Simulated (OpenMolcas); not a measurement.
## Multiconfigurational calculation for Ni³⁺

Ni³⁺, among 6 point charges of −2 e at 2.26 Å, octahedron (Oh), whose field is part of the energies. Computed at this level: state-averaged SS-CASPT2, IPEA shift 0.25, imaginary shift 0.1 hartree, closed shells 3s 3p correlated, active space 7 electrons in the shell 3d, basis ANO-RCC-VDZP, DKH2 scalar Hamiltonian, spin-orbit coupling by RASSI with atomic mean-field integrals (OpenMolcas).

Key numbers:

| quantity | value |
| --- | --- |
| outcome | converged; degenerate states are split by up to 470 cm⁻¹ |
| energy of the lowest spin-free term | −1525.75218 hartree |
| energy of the lowest spin-orbit level | −1525.75732 hartree |
| CASPT2 correlation energy | −0.3665 hartree |
| largest spread among components of a term | 470.1 cm⁻¹ |
| lowest reference weight | 0.946 |
| hardware | 1 thread of AMD EPYC (Zen 5), 16 GiB of memory available, shared host |
| wall time | 1.9 s |

Notes:

The components of ⁴T2, which symmetry makes degenerate, are split by 470 cm⁻¹ in CASPT2, and those of 4 more by over 50 cm⁻¹. This is an artefact; the levels of such states rest on averages and are uncertain by about as much. To bear in mind: point charges lack covalency, field too small at true ligand charges; small active space favours high spin, ground spin may be wrong.

Input file:
```
&GATEWAY
Coord
1

Ni 0.0 0.0 0.0
Basis=ANO-RCC-VDZP
Group=XYZ
NoMove
AngMom=0.0 0.0 0.0
AMFI
XField
3 Angstrom 0
2.260000 0.000000 0.000000 -2.000000
0.000000 2.260000 0.000000 -2.000000
0.000000 0.000000 2.260000 -2.000000
&SEWARD
&RASSCF
FileOrb=start.orb
Symmetry=1
Spin=4
nActEl=7 0 0
Inactive=3 6
Ras2=5 0
CIRoot=10 10 1
SDav=10
CIMx=300
Iter=120 100
PrWF=0.3
OrbListing=Nothing
MaxOrb=0
>>> COPY $Project.JobIph JOB001
&RASSCF
FileOrb=start.orb
Symmetry=1
Spin=2
nActEl=7 0 0
Inactive=3 6
Ras2=5 0
CIRoot=40 40 1
SDav=40
CIMx=300
Iter=120 100
PrWF=0.3
OrbListing=Nothing
MaxOrb=0
>>> COPY $Project.JobIph JOB002
&RASSI
NrOfJobIphs=2 10 40
1 2 3 4 5 6 7 8 9 10
1 2 3 4 5 6 7 8 9 10 11 12 13 14 15 16 17 18 19 20 21 22 23 24 25 26 27
28 29 30 31 32 33 34 35 36 37 38 39 40
IphNames
JOB001
JOB002
EJob
SpinOrbit
DIPRint=1.0
SOCoupling=1000.0
Subsets=2
Property=9
'ANGMOM' 1 'ANGMOM' 2 'ANGMOM' 3 'MLTPL  1' 1 'MLTPL  1' 2 'MLTPL  1' 3
'AMFI' 1 'AMFI' 2 'AMFI' 3
SOProperty=3
'ANGMOM' 1 'ANGMOM' 2 'ANGMOM' 3
>>> COPY JOB001 $Project.JobIph
&CASPT2
Multistate=10 1 2 3 4 5 6 7 8 9 10
NoMult
Frozen=2 3
IPEA=0.25
Imaginary=0.1
MaxIter=60
WThr=0.0 0.3 0.05
PrWF=0.5
NoMix
>>> COPY JOB002 $Project.JobIph
&CASPT2
Multistate=40 1 2 3 4 5 6 7 8 9 10 11 12 13 14 15 16 17 18 19 20 21 22
23 24 25 26 27 28 29 30 31 32 33 34 35 36 37 38 39 40
NoMult
Frozen=2 3
IPEA=0.25
Imaginary=0.1
MaxIter=60
WThr=0.0 0.3 0.05
PrWF=0.5
NoMix
```

The file start.orb holds starting orbitals from an earlier step. A driver script formed the levels outside the program, from RASSI's spin-orbit matrix and the CASPT2 energies (for multi-state variants, the effective Hamiltonian), averaged over the components of each term or state. The log and the time are those of the CASPT2 step.

Command:
```bash
OMP_NUM_THREADS=1 MOLCAS_MEM=1689 MOLCAS_PROJECT=a pymolcas a.inp > a.log  # once for each step of the input, in one work folder
```

Log (extracts):
```
--- CASPT2 ---
Orbital specifications:
      -----------------------

      Symmetry species                           1   2
                                                ag  au
      Frozen orbitals                            2   3
      Inactive orbitals                          1   3
      Active orbitals                            5   0
      Secondary orbitals                         7  13
      Deleted orbitals                           0   0
      Number of basis functions                 15  19
Type of calculation                        SS-CASPT2
      Fock operator                              state-specific
      IPEA shift                                 0.25
      Real shift                                 0.00
      Imaginary shift                            0.10
      The input orbitals will be transformed to quasi-canonical
Reference energy:       -1525.3856413166
      E2 (Non-variational):      -0.3660097994
      Shift correction:          -0.0000794085
      E2 (Variational):          -0.3660892078
      Total energy:           -1525.7517305245
      Residual norm:              0.0000003102
      Reference weight:           0.95303
      Contributions to the CASPT2 correlation energy
      Active & Virtual Only:         -0.1453238315
      One Inactive Excited:          -0.1640721899
      Two Inactive Excited:          -0.0566137780
Reference energy:       -1525.3856413166
      E2 (Non-variational):      -0.3664885783
      Shift correction:          -0.0000799511
      E2 (Variational):          -0.3665685295
      Total energy:           -1525.7522098461
      Residual norm:              0.0000003047
      Reference weight:           0.95286
      Contributions to the CASPT2 correlation energy
      Active & Virtual Only:         -0.1456463018
      One Inactive Excited:          -0.1641662436
      Two Inactive Excited:          -0.0566760329
::    CASPT2 Root  1     Total energy:  -1525.75173052
::    CASPT2 Root  2     Total energy:  -1525.75220985
::    CASPT2 Root  3     Total energy:  -1525.75260075
::    CASPT2 Root  4     Total energy:  -1525.74483651
::    CASPT2 Root  5     Total energy:  -1525.74697849
::    CASPT2 Root  6     Total energy:  -1525.74696206
::    CASPT2 Root  7     Total energy:  -1525.73271537
::    CASPT2 Root  8     Total energy:  -1525.66370223
::    CASPT2 Root  9     Total energy:  -1525.66373544
::    CASPT2 Root 10     Total energy:  -1525.66329273
--- CASPT2 ---
Orbital specifications:
      -----------------------

      Symmetry species                           1   2
                                                ag  au
      Frozen orbitals                            2   3
      Inactive orbitals                          1   3
      Active orbitals                            5   0
      Secondary orbitals                         7  13
      Deleted orbitals                           0   0
      Number of basis functions                 15  19
Type of calculation                        SS-CASPT2
      Fock operator                              state-specific
      IPEA shift                                 0.25
      Real shift                                 0.00
      Imaginary shift                            0.10
      The input orbitals will be transformed to quasi-canonical
Reference energy:       -1525.2861296486
      E2 (Non-variational):      -0.3756599953
      Shift correction:          -0.0000835248
      E2 (Variational):          -0.3757435201
      Total energy:           -1525.6618731687
      Residual norm:              0.0000001575
      Reference weight:           0.95118
      Contributions to the CASPT2 correlation energy
      Active & Virtual Only:         -0.1490564185
      One Inactive Excited:          -0.1683334135
      Two Inactive Excited:          -0.0582701633
Reference energy:       -1525.2861296486
      E2 (Non-variational):      -0.3754897979
      Shift correction:          -0.0000833970
      E2 (Variational):          -0.3755731949
      Total energy:           -1525.6617028435
      Residual norm:              0.0000001581
      Reference weight:           0.95123
      Contributions to the CASPT2 correlation energy
      Active & Virtual Only:         -0.1490326408
      One Inactive Excited:          -0.1681844678
      Two Inactive Excited:          -0.0582726894
::    CASPT2 Root  1     Total energy:  -1525.66187317
::    CASPT2 Root  2     Total energy:  -1525.66170284
::    CASPT2 Root  3     Total energy:  -1525.66118670
::    CASPT2 Root  4     Total energy:  -1525.66121001
::    CASPT2 Root  5     Total energy:  -1525.66118694
::    CASPT2 Root  6     Total energy:  -1525.66031959
::    CASPT2 Root  7     Total energy:  -1525.66029367
::    CASPT2 Root  8     Total energy:  -1525.66061450
::    CASPT2 Root  9     Total energy:  -1525.65846089
::    CASPT2 Root 10     Total energy:  -1525.64077178
::    CASPT2 Root 11     Total energy:  -1525.64074878
::    CASPT2 Root 12     Total energy:  -1525.64075651
::    CASPT2 Root 13     Total energy:  -1525.62812966
::    CASPT2 Root 14     Total energy:  -1525.62807333
::    CASPT2 Root 15     Total energy:  -1525.62805241
::    CASPT2 Root 16     Total energy:  -1525.62595160
::    CASPT2 Root 17     Total energy:  -1525.62565113
::    CASPT2 Root 18     Total energy:  -1525.62631361
::    CASPT2 Root 19     Total energy:  -1525.62633826
::    CASPT2 Root 20     Total energy:  -1525.62630753
::    CASPT2 Root 21     Total energy:  -1525.62267224
::    CASPT2 Root 22     Total energy:  -1525.62264298
::    CASPT2 Root 23     Total energy:  -1525.62268706
::    CASPT2 Root 24     Total energy:  -1525.62535438
::    CASPT2 Root 25     Total energy:  -1525.62512800
::    CASPT2 Root 26     Total energy:  -1525.62212316
::    CASPT2 Root 27     Total energy:  -1525.62220133
::    CASPT2 Root 28     Total energy:  -1525.62222961
::    CASPT2 Root 29     Total energy:  -1525.54624718
::    CASPT2 Root 30     Total energy:  -1525.54604793
```

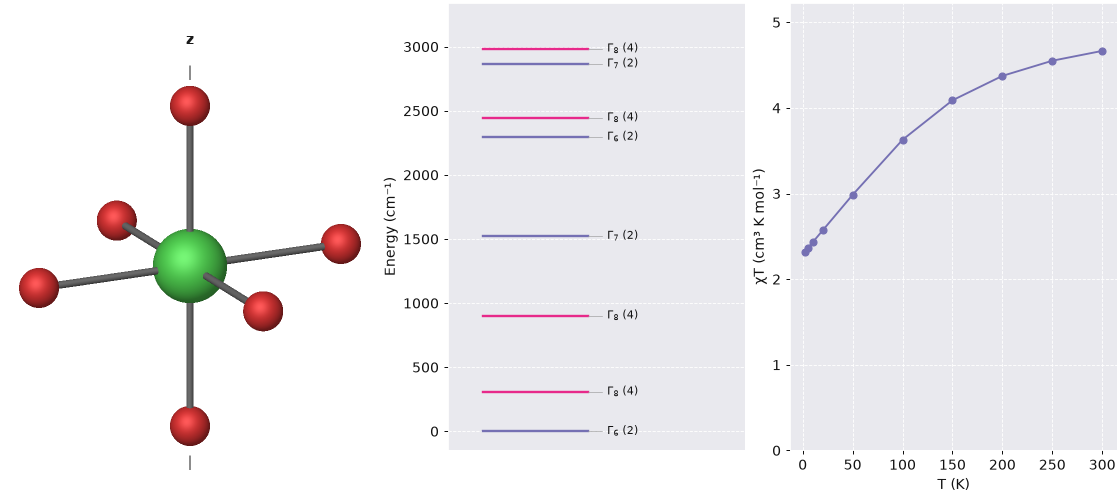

Figure 1. Ni³⁺ (3d⁷) among 6 point charges of −2 e at 2.26 Å, arranged as: octahedron (Oh), with its levels and susceptibility. Labels give the representation in O, Td, D4 or D3 as the site allows (double group for half-integer spin) where it could be assigned and, in brackets, the degeneracy; spin-free states, where drawn, share the zero of the spin-orbit levels. Powder susceptibility by Van Vleck's formula. The ground level is Γ₆, a Kramers doublet, 100 % from states of spin multiplicity 4. Its principal g values are 4.94, 4.94 and 4.94, isotropic. The next level lies at 308 cm⁻¹ (Γ₈). χT is 2.32 cm³ K mol⁻¹ at 2 K and 4.67 at 300 K, an effective moment of 6.11 μB.
